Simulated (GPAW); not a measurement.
## Bands by layer and vacuum level of bilayer AB-type graphene

How far below the vacuum do the levels of bilayer AB-type graphene lie, and where along the normal do they sit?

What experiments report for this system:
- Band energy, gamma1 interlayer hopping, equal to the splitting of the two conduction bands at K; from SWM fit: 0.3 eV (resonant Raman, G' band dispersion with double-resonance fit; exfoliated bilayer flake on 300 nm SiO2/Si; Tight-binding (SWM) parameter fitted to double-resonance Raman dispersion, not a directly observed band splitting; some SWM parameters not determined.). “Probing the Electronic Structure of Bilayer Graphene by Raman Scattering”, 2007, arxiv:0708.1345.
- Band energy, crossing of 2p-pi and 2p-sigma bands, below Fermi level: 5.8 eV (UPS, He I; as-grown CVD bilayer on CuNi(111); UPS peak, not momentum resolved; band crossing assigned from literature; bilayer on metal substrate). “Chemically Induced Transformation of CVD-Grown Bilayer Graphene into Single Layer Diamond”, 2019, arxiv:1901.02131.
- Work function, 2 ML region (tentatively 3x3-like interface): 4.42 eV (threshold X-PEEM, erfc fit, Schottky corrected; furnace (CCS) grown on 6H-SiC(000-1), 2 ML region; local region on SiC; value depends on interface chemical state and charge transfer; interface assignment tentative; Schottky-corrected threshold). “Microscopic correlation between chemical and electronic states in epitaxial graphene on SiC(000-1)”, 2011, arxiv:1104.1359.

Main program and level: GPAW 26.7.0; DFT, LDA, PAW datasets of GPAW, plane waves, scalar-relativistic.

## Step 1: Starting point

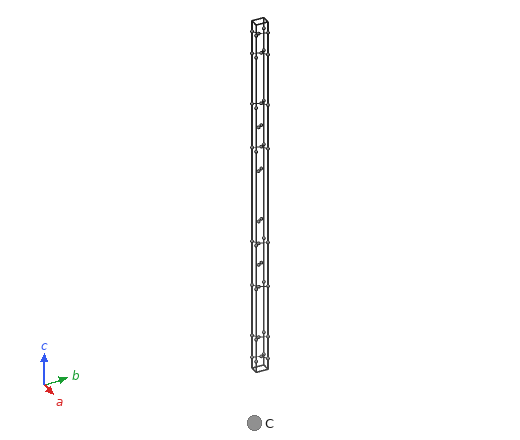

The cell as given, slightly off an axis (carbon grey). This picture shows the conventional cell, with its axes. Bonds to atoms that aren't drawn are left out. Some periodic images of atoms are drawn too.

As a file:

```cif
data_structure
_symmetry_space_group_name_H-M 'P 1'
_symmetry_Int_Tables_number 1
_cell_length_a 17.8898
_cell_length_b 17.8898
_cell_length_c 17.8898
_cell_angle_alpha 7.885
_cell_angle_beta 7.885
_cell_angle_gamma 7.885
_cell_volume 93.46
loop_
_atom_site_label
_atom_site_type_symbol
_atom_site_fract_x
_atom_site_fract_y
_atom_site_fract_z
_atom_site_occupancy
C1 C 0.63500 0.63500 0.63500 1
C2 C 0.36500 0.36500 0.36500 1
C3 C 0.96900 0.96900 0.96900 1
C4 C 0.03100 0.03100 0.03100 1
C5 C 0.90600 0.90600 0.90600 1
C6 C 0.09400 0.09400 0.09400 1
C7 C 0.76100 0.76100 0.76100 1
C8 C 0.23900 0.23900 0.23900 1
```

## Step 2: The crystal that the slab is cut from

The crystal itself, as given and without relaxation, is the reference for what the surface changes.

The input, run.py:

```python
import json
import numpy as np
from ase import Atoms
from ase.parallel import paropen
from gpaw import GPAW, PW, FermiDirac, Mixer, MixerDif, setup_paths

atoms = Atoms(['C', 'C', 'C', 'C', 'C', 'C', 'C', 'C'],
              cell=[[1.23, 0.710141, 17.833333], [-1.23, 0.710141, 17.833333], [0.0, -1.420282, 17.833333]],
              scaled_positions=[[0.635, 0.635, 0.635], [0.365, 0.365, 0.365], [0.969, 0.969, 0.969], [0.031, 0.031, 0.031], [0.906, 0.906, 0.906], [0.094, 0.094, 0.094], [0.761, 0.761, 0.761], [0.239, 0.239, 0.239]],
              pbc=(True, True, True))
params = dict(mode=PW(500),
              xc='LDA',
              kpts={'size': (18, 18, 18), 'gamma': True},
              occupations=FermiDirac(0.05),
              nbands=-12,
              maxiter=200,
              txt='gs.txt')
atoms.calc = calc = GPAW(**params)
atoms.get_potential_energy()
ef = calc.get_fermi_level()
nk, ns = len(calc.get_ibz_k_points()), calc.get_number_of_spins()
out = dict(free=atoms.get_potential_energy(force_consistent=True), ef=ef, nel=calc.get_number_of_electrons(), cell=atoms.cell[:], frac=atoms.get_scaled_positions(wrap=False),
           eig=[[calc.get_eigenvalues(k, s) for k in range(nk)] for s in range(ns)], forces=atoms.get_forces(apply_constraint=False))
out['site_potential'] = calc.get_atomic_electrostatic_potentials()
dense = calc.fixed_density(kpts={'size': (22, 22, 22), 'gamma': True}, txt='dos.txt')
out['eig_dense'] = [[dense.get_eigenvalues(k, s) for k in range(len(dense.get_ibz_k_points()))] for s in range(ns)]
dos = dense.dos(shift_fermi_level=False)
e = ef + np.arange(-30, 12, 0.05)
out['e'], out['dos'] = e - ef, dos.raw_dos(e, width=0.1)
with paropen('out.json', 'w') as f:
    json.dump(out, f, default=lambda a: a.tolist())
```

The run is started by

```console
OMP_NUM_THREADS=1 mpirun -n 4 gpaw python run.py > run.log
```

What it wrote:

```text
__  _  _
 | _ |_)|_||  |
 |__||  | ||/\| - 26.7.0

units:  Angstrom and eV
cores:  4
OpenMP: True

Versions:

Paths:

Git-hashes:

OMP_NUM_THREADS: 1

Environment variables:
  GPAW_CPUPY:          False
  GPAW_DEBUG:          False
  GPAW_MPI_BACKEND:    cgpaw
  GPAW_MPI_OPTIONS:    None
  GPAW_NO_C_EXTENSION: False
  GPAW_NO_GPU_MPI:     False
  GPAW_TRACE:          False
  GPAW_USE_GPUS:       False

Input parameters:
  mode=PW(ecut=500.0),
  kpts=MonkhorstPack(size=(18, 18, 18), gamma=True),
  maxiter=200,
  nbands=-12,
  occupations=Occupations(name='fermi-dirac', width=0.05, fixmagmom=False),
  xc=XC(name='LDA')

Diagonalizing LCAO Hamiltonian
Converting LCAO to pw mode
```

Elapsed: 15 min, on 4 MPI ranks of Arm Neoverse V1, shared host.

The run was cut off at its time limit.

(Continued in part 2 of 4.)

[Logs are printed without paths, hosts, clocks, repeated set-up lines and the standing remarks that a program may print on its own settings, such as how far it seeks lower states.]

[Hosts, paths, dates, database ids (printed as entryN), source tags and the programs' standing remarks are cut or masked in the printed files.]

[Maps of the electrostatic potential energy from the unnamed code leave out the sawtooth potential of an applied field or a dipole correction, so their vacuum need not be flat; work functions include it.]
